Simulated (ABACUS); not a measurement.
Band-structure run of W

- system: W (Im-3m, 1 atom in the cell)
- method: Kohn-Sham DFT of a periodic cell, BLYP, SPMS ONCV 1.0 PBE, no spin polarisation (ABACUS 3.10.1)

The structure derives from an entry of the Crystallography Open Database. It belongs to a series of runs on one base structure; here: bands on the converged density.

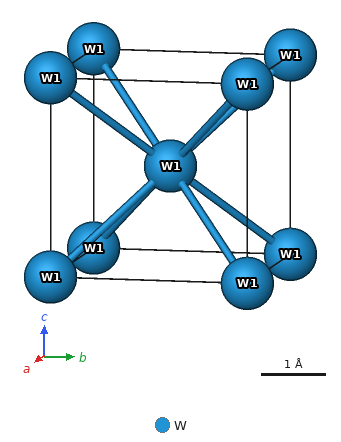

Figure 1. The structure (ball-and-stick view of the cell 2 times as large as that of the calculation, set on its symmetry axes, seen slightly off an axis; atoms are numbered from 1 in the order of the input).

The input
```
INPUT_PARAMETERS
suffix              W
calculation         nscf
basis_type          pw
pseudo_dir          ./
symmetry            -1
dft_functional      GGA_X_B88+GGA_C_LYP
ecutwfc             74.0
pseudo_rcut         10
nspin               1
nbands              17
ks_solver           dav
smearing_method     fd
smearing_sigma      0.00367493
scf_thr             1e-08
scf_nmax            100
mixing_type         broyden
mixing_beta         0.7
init_chg            file
pw_diag_thr         1e-07
out_band            1
kpar                4
```

File STRU
```
ATOMIC_SPECIES
W 183.8400 74_W_14_2.3_2.5_pbe_n_v1.0.upf

LATTICE_CONSTANT
1.8897261246

LATTICE_VECTORS
-1.5823450000 1.5823450000 1.5823450000
1.5823450000 -1.5823450000 1.5823450000
1.5823450000 1.5823450000 -1.5823450000

ATOMIC_POSITIONS
Direct

W
0.0
1
0.0000000000 0.0000000000 0.0000000000 1 1 1
```

File KPT
```
K_POINTS
8
Line
0.00000000 0.00000000 0.00000000 10 // G
0.50000000 -0.50000000 0.50000000 10 // H
0.00000000 0.00000000 0.50000000 10 // N
0.00000000 0.00000000 0.00000000 10 // G
0.25000000 0.25000000 0.25000000 10 // P
0.50000000 -0.50000000 0.50000000 1 // H
0.25000000 0.25000000 0.25000000 10 // P
0.00000000 0.00000000 0.50000000 1 // N
```

Hardware: 4 threads of Intel Xeon (Sapphire Rapids), 16 GiB of memory available, shared host.

Run as:
```bash
OMP_NUM_THREADS=1 mpirun -np 4 abacus > log
```

Output
```
ABACUS v3.10.1

               Atomic-orbital Based Ab-initio Computation at UStc

 ------------------------------------------------------------------------------------

 READING GENERAL INFORMATION
                           global_out_dir = OUT.W/
                           global_in_card = INPUT
                               pseudo_dir = ./
                              orbital_dir =
                                    DSIZE = 4
                                    GSIZE = 1

 READING UNITCELL INFORMATION
                                    ntype = 1
                  lattice constant (Bohr) = 1.88973
              lattice constant (Angstrom) = 1

 READING ATOM TYPE 1
                               atom label = W
                      L=0, number of zeta = 1
                      L=1, number of zeta = 1
                      L=2, number of zeta = 1
             number of atom for this type = 1

                        TOTAL ATOM NUMBER = 1
DIRECT COORDINATES
    atom                   x                   y                   z     mag                  vx                  vy                  vz
taud_W1            0.0000000000        0.0000000000        0.0000000000  0.0000        0.0000000000        0.0000000000        0.0000000000

                          Volume (Bohr^3) = 106.945
                             Volume (A^3) = 15.8476

 Lattice vectors: (Cartesian coordinate: in unit of a_0)
             -1.58234            +1.58234            +1.58234
             +1.58234            -1.58234            +1.58234
             +1.58234            +1.58234            -1.58234
 Reciprocal vectors: (Cartesian coordinate: in unit of 2 pi/a_0)
                   +0           +0.315987           +0.315987
            +0.315987                  +0           +0.315987
            +0.315987           +0.315987                  +0
 The esolver type has been set to : ksdft_pw

                PAO radial cut off (Bohr) = 10

 Read in pseudopotential file is 74_W_14_2.3_2.5_pbe_n_v1.0.upf
                     pseudopotential type = NC
          exchange-correlation functional = PBE
                 nonlocal core correction = 1
                        valence electrons = 14
                                     lmax = 3
                           number of zeta = 4
                     number of projectors = 8
                           L of projector = 0
                           L of projector = 0
                           L of projector = 1
                           L of projector = 1
                           L of projector = 2
                           L of projector = 2
                           L of projector = 3
                           L of projector = 3
 XC functional updated to : GGA_X_B88+GGA_C_LYP
          exchange-correlation functional = GGA_X_B88+GGA_C_LYP
     initial pseudo atomic orbital number = 10

 SETUP THE ELECTRONS NUMBER
             electron number of element W = 14
       total electron number of element W = 14
            AUTOSET number of electrons:  = 14
                           occupied bands = 7
                                   NBANDS = 17
                                   NLOCAL = 9

%%%%%%%%%%%%%%%%%%%%%%%%%%%%%%%%%%%%%%%%%%%%%%%%%%%%%%%%%%%%%%%%%%%%%%%%%%%%%%%%%%%%%%%%%%%%%%%%%%%%%%%%%%
 Warning: the number of valence electrons in pseudopotential > 6 for W: [Xe] 4f14 5d4 6s2
 Pseudopotentials with additional electrons can yield (more) accurate outcomes, but may be less efficient.
 If you're confident that your chosen pseudopotential is appropriate, you can safely ignore this warning.
%%%%%%%%%%%%%%%%%%%%%%%%%%%%%%%%%%%%%%%%%%%%%%%%%%%%%%%%%%%%%%%%%%%%%%%%%%%%%%%%%%%%%%%%%%%%%%%%%%%%%%%%%%

 SETUP THE PLANE WAVE BASIS
 energy cutoff for charge/potential (unit:Ry) = 296
            fft grid for charge/potential = [ 30, 30, 30 ]
                        fft grid division = [ 1, 1, 1 ]
        big fft grid for charge/potential = [ 30, 30, 30 ]
                                     nbxx = 27000
                                     nrxx = 27000

 SETUP PLANE WAVES FOR CHARGE/POTENTIAL
                    number of plane waves = 9213
                         number of sticks = 603

 PARALLEL PW FOR CHARGE/POTENTIAL
     PROC   COLUMNS(POT)             PW
        1            603           9213
 --------------- sum -------------------
        1            603           9213
                            number of |g| = 125
                                  max |g| = 26.7592
                                  min |g| = 0

----------- Double Check Mixing Parameters Begin ------------
mixing_type: broyden
mixing_beta: 0.7
mixing_gg0: 1
mixing_gg0_min: 0.1
mixing_ndim: 8
----------- Double Check Mixing Parameters End ------------

 SETUP K-POINTS
                                    nspin = 1
                                   nkstot = 62
K-POINTS DIRECT COORDINATES
 KPOINTS    DIRECT_X    DIRECT_Y    DIRECT_Z  WEIGHT
       1  0.00000000  0.00000000  0.00000000  1.0000
       2  0.05000000 -0.05000000  0.05000000  1.0000
       3  0.10000000 -0.10000000  0.10000000  1.0000
       4  0.15000000 -0.15000000  0.15000000  1.0000
       5  0.20000000 -0.20000000  0.20000000  1.0000
       6  0.25000000 -0.25000000  0.25000000  1.0000
       7  0.30000000 -0.30000000  0.30000000  1.0000
       8  0.35000000 -0.35000000  0.35000000  1.0000
       9  0.40000000 -0.40000000  0.40000000  1.0000
      10  0.45000000 -0.45000000  0.45000000  1.0000
      11  0.50000000 -0.50000000  0.50000000  1.0000
      12  0.45000000 -0.45000000  0.50000000  1.0000
      13  0.40000000 -0.40000000  0.50000000  1.0000
      14  0.35000000 -0.35000000  0.50000000  1.0000
      15  0.30000000 -0.30000000  0.50000000  1.0000
      16  0.25000000 -0.25000000  0.50000000  1.0000
      17  0.20000000 -0.20000000  0.50000000  1.0000
      18  0.15000000 -0.15000000  0.50000000  1.0000
      19  0.10000000 -0.10000000  0.50000000  1.0000
      20  0.05000000 -0.05000000  0.50000000  1.0000
      21  0.00000000  0.00000000  0.50000000  1.0000
      22  0.00000000  0.00000000  0.45000000  1.0000
      23  0.00000000  0.00000000  0.40000000  1.0000
      24  0.00000000  0.00000000  0.35000000  1.0000
      25  0.00000000  0.00000000  0.30000000  1.0000
      26  0.00000000  0.00000000  0.25000000  1.0000
      27  0.00000000  0.00000000  0.20000000  1.0000
      28  0.00000000  0.00000000  0.15000000  1.0000
      29  0.00000000  0.00000000  0.10000000  1.0000
      30  0.00000000  0.00000000  0.05000000  1.0000
[... 32 further k points ...]

           k-point number in this process = 16
       minimum distributed K point number = 15

[... K-POINTS CARTESIAN COORDINATES: 16 rows ...]

[... K-POINTS DIRECT COORDINATES: 16 rows ...]

 SETUP PLANE WAVES FOR WAVE FUNCTIONS
     energy cutoff for wavefunc (unit:Ry) = 74
              fft grid for wave functions = [ 30, 30, 30 ]
                    number of plane waves = 1601
                         number of sticks = 181

 PARALLEL PW FOR WAVE FUNCTIONS
     PROC   COLUMNS(POT)             PW
        1            181           1601
 --------------- sum -------------------
        1            181           1601

 SETUP NONLOCAL PSEUDOPOTENTIALS IN PLANE WAVE BASIS
 W non-local projectors:
 projector 1 L=0
 projector 2 L=0
 projector 3 L=1
 projector 4 L=1
 projector 5 L=2
 projector 6 L=2
 projector 7 L=3
 projector 8 L=3
      TOTAL NUMBER OF NONLOCAL PROJECTORS = 32

 Init Non-Local PseudoPotential table :
 Init Non-Local-Pseudopotential done.

                                     npwx = 1168

 Make real space PAO into reciprocal space.
       max mesh points in Pseudopotential = 1001
     dq(describe PAO in reciprocal space) = 0.01
                                    max q = 1037

 number of pseudo atomic orbitals for W is 4
WARNING: norm of atomic wavefunction # 3 of atomic type W is 0.999981, renormalized
WARNING: norm of atomic wavefunction # 4 of atomic type W is 0.99991, renormalized

 -------------------------------------------
 NONSELF-CONSISTENT
 -------------------------------------------
                                 init_chg = file
 try to read charge from file
 Read in the charge density: OUT.W//W-CHARGE-DENSITY.restart

 PW ALGORITHM --------------- ION=   1  ELEC=   1--------------------------------
 k(1/62) Iter steps (avg)=10 threshold=1e-07
 k(2/62) Iter steps (avg)=11 threshold=1e-07
 k(3/62) Iter steps (avg)=10 threshold=1e-07
 k(4/62) Iter steps (avg)=11 threshold=1e-07
 k(5/62) Iter steps (avg)=14 threshold=1e-07
 k(6/62) Iter steps (avg)=12 threshold=1e-07
 k(7/62) Iter steps (avg)=14 threshold=1e-07
 k(8/62) Iter steps (avg)=9 threshold=1e-07
 k(9/62) Iter steps (avg)=12 threshold=1e-07
 k(10/62) Iter steps (avg)=22 threshold=1e-07
 k(11/62) Iter steps (avg)=13 threshold=1e-07
 k(12/62) Iter steps (avg)=27 threshold=1e-07
 k(13/62) Iter steps (avg)=21 threshold=1e-07
 k(14/62) Iter steps (avg)=14 threshold=1e-07
 k(15/62) Iter steps (avg)=14 threshold=1e-07
 k(16/62) Iter steps (avg)=11 threshold=1e-07
[... levels at 16 k points of this process ...]

 Density error is 0.00000000000
                          Error Threshold = 1.00000000000e-07
----------------------------------------------------------
     Energy           Rydberg                 eV
----------------------------------------------------------
 E_KohnSham     -151.4465931184      -2060.5366090973
 E_KS(sigma->0) -151.4464129802      -2060.5341581913
 E_Harris       -151.4465931184      -2060.5366090973
 E_band         -5.7908948052        -78.7891658688
 E_one_elec     -17.4360292974       -237.2293489399
 E_Hartree      17.1352694012        233.1373006213
 E_xc           -31.8741750599       -433.6703998646
 E_Ewald        -119.2712978858      -1622.7692591022
 E_entropy(-TS) -0.0003602764        -0.0049018119
 E_descf        0.0000000000         0.0000000000
 E_exx          0.0000000000         0.0000000000
 E_Fermi        1.7067394740         23.2213818486
----------------------------------------------------------

 charge density convergence is achieved
 final etot is -2060.5366091 eV
 EFERMI = 23.221381849 eV

 STATE ENERGY(eV) AND OCCUPATIONS    NSPIN == 1
 1/16 kpoint (Cartesian) = 0.0000 0.0000 0.0000 (1157 pws)
       1       -51.3716      0.0322581
       2       -14.9044      0.0322581
       3       -14.9044      0.0322581
       4       -14.9044      0.0322581
       5        13.3851      0.0322581
       6        21.5495      0.0322581
       7        21.5495      0.0322581
       8        21.5495      0.0322581
       9        25.0786    2.38286e-18
      10        25.0786    2.38285e-18
      11        37.5656        0.00000
      12        37.5656        0.00000
      13        37.5656        0.00000
      14        50.0534        0.00000
      15        50.0534        0.00000
      16        52.2792        0.00000
      17        52.2792        0.00000

 2/16 kpoint (Cartesian) = 0.0000 0.031599 0.0000 (1153 pws)
       1       -51.3651      0.0322581
       2       -14.9510      0.0322581
       3       -14.9257      0.0322581
       4       -14.9257      0.0322581
       5        13.6284      0.0322581
       6        21.5291      0.0322581
       7        21.5291      0.0322581
       8        21.6607      0.0322581
       9        24.7159    3.36709e-15
      10        25.2032    1.97210e-19
      11        37.9605        0.00000
      12        37.9706        0.00000
      13        37.9706        0.00000
      14        47.1194        0.00000
      15        50.3878        0.00000
      16        52.0808        0.00000
      17        52.0808        0.00000

 3/16 kpoint (Cartesian) = 0.0000 0.063197 0.0000 (1140 pws)
       1       -51.3465      0.0322581
       2       -15.0782      0.0322581
       3       -14.9881      0.0322581
       4       -14.9881      0.0322581
       5        14.3269      0.0322581
       6        21.5059      0.0322581
       7        21.5059      0.0322581
       8        21.9909      0.0322581
       9        23.7820    4.35645e-07
      10        25.5428    2.21206e-22
      11        38.9697        0.00000
      12        39.1274        0.00000
      13        39.1274        0.00000
      14        43.4063        0.00000
      15        51.3010        0.00000
      16        51.3010        0.00000
      17        51.4058        0.00000

 4/16 kpoint (Cartesian) = 0.0000 0.094796 0.0000 (1152 pws)
       1       -51.3181      0.0322581
       2       -15.2536      0.0322581
       3       -15.0859      0.0322581
       4       -15.0859      0.0322581
       5        15.3864      0.0322581
       6        21.5687      0.0322581
       7        21.5687      0.0322581
       8        22.5288      0.0322580
       9        22.5665      0.0322580
      10        25.9768    3.76487e-26
      11        40.2521        0.00000
      12        40.2591        0.00000
      13        40.8553        0.00000
      14        40.8553        0.00000
      15        49.6967        0.00000
      16        49.6967        0.00000
      17        53.1303        0.00000

 5/16 kpoint (Cartesian) = 0.0000 0.12639 0.0000 (1156 pws)
       1       -51.2834      0.0322581
       2       -15.4377      0.0322581
       3       -15.2103      0.0322581
       4       -15.2103      0.0322581
       5        16.6414      0.0322581
       6        21.2946      0.0322581
       7        21.8099      0.0322581
       8        21.8099      0.0322581
       9        23.2540      0.0110436
      10        26.2771    9.26134e-29
      11        38.1591        0.00000
      12        41.5802        0.00000
      13        42.6237        0.00000
      14        42.6237        0.00000
      15        47.8480        0.00000
      16        47.8480        0.00000
      17        55.5426        0.00000

 6/16 kpoint (Cartesian) = 0.0000 0.15799 0.0000 (1136 pws)
       1       -51.2465      0.0322581
       2       -15.5968      0.0322581
       3       -15.3496      0.0322581
       4       -15.3496      0.0322581
       5        17.8131      0.0322581
       6        20.1007      0.0322581
       7        22.2982      0.0322581
       8        22.2982      0.0322581
       9        24.1333    3.87452e-10
      10        26.2962    6.33081e-29
      11        37.5331        0.00000
      12        42.3892        0.00000
      13        42.3892        0.00000
      14        42.8152        0.00000
      15        48.1053        0.00000
      16        48.1053        0.00000
      17        53.5485        0.00000

[... levels at 10 further k points ...]

 --------------------------------------------
 !FINAL_ETOT_IS -2060.536609097289 eV
 --------------------------------------------

 Output bands in file: OUT.W/BANDS_1.dat
```

Standard output
```
ABACUS v3.10.1

               Atomic-orbital Based Ab-initio Computation at UStc

 dft_functional readin is: GGA_X_B88+GGA_C_LYP
 dft_functional in pseudopot file is: PBE
 Please make sure this is what you need

%%%%%%%%%%%%%%%%%%%%%%%%%%%%%%%%%%%%%%%%%%%%%%%%%%%%%%%%%%%%%%%%%%%%%%%%%%%%%%%%%%%%%%%%%%%%%%%%%%%%%%%%%
 Warning: the number of valence electrons in pseudopotential > 6 for W: [Xe] 4f14 5d4 6s2
 Pseudopotentials with additional electrons can yield (more) accurate outcomes, but may be less efficient.
 If you're confident that your chosen pseudopotential is appropriate, you can safely ignore this warning.
%%%%%%%%%%%%%%%%%%%%%%%%%%%%%%%%%%%%%%%%%%%%%%%%%%%%%%%%%%%%%%%%%%%%%%%%%%%%%%%%%%%%%%%%%%%%%%%%%%%%%%%%%

 UNIFORM GRID DIM        : 30 * 30 * 30
 UNIFORM GRID DIM(BIG)   : 30 * 30 * 30
func,idGGA_X_B88 106
func,idGGA_C_LYP 131
 ---------------------------------------------------------
 ---------------------------------------------------------
 SPIN    KPOINTS         PROCESSORS  THREADS
 1       62              4           4
 ---------------------------------------------------------
 Use plane wave basis
 ---------------------------------------------------------
 ELEMENT NATOM       XC
 W       1
 ---------------------------------------------------------
 Initial plane wave basis and FFT box
 ---------------------------------------------------------
 -------------------------------------------
 NONSELF-CONSISTENT :
 -------------------------------------------
 START CHARGE      : file
 ITER       ETOT/eV          EDIFF/eV         DRHO     TIME/s
 DA1     -2.06053661e+03   0.00000000e+00   0.0000e+00   1.46
```

Key numbers

| quantity | value |
| --- | --- |
| outcome | converged |
| space group (tolerance 0.01 Å) | Im-3m (229) |
| electrons treated | 14 |
| Fermi energy of the self-consistent step | 22.970 eV |
| wall time | 1.8 s (CPU time 6.8 s) |
| peak memory | 0.36 GiB |

Remarks

Spin–orbit coupling is left out, which matters for W.
